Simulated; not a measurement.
# NbNO: crystal structure

NbNO in the monoclinic space group P2₁/c, with a = 4.923 Å, b = 5.000 Å, c = 5.141 Å and β = 99.9°. Cell and atoms were relaxed with PBEsol with D3(BJ) dispersion.

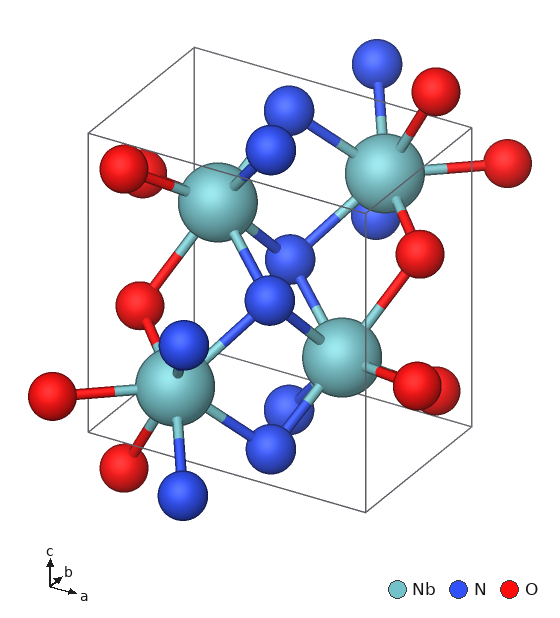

Thin lines mark the conventional cell. Atoms beyond the cell are drawn where they complete the neighbours of those inside.

Around each Nb lie four N and three O, 1.98–2.15 Å away. Each N is bound to four Nb. Each O is bound to three Nb. The bonds link all atoms into one three-dimensional net.

With 4 formula units in a cell of 124.6 Å³ the density is 6.55 g/cm³.

The run (cell relaxation, PBEsol+D3(BJ), NbNO, 12 atoms, k-mesh 6×6×6, cutoff 420 eV) took 97 s on 8 threads of Intel Xeon at 2.70GHz, shared host.
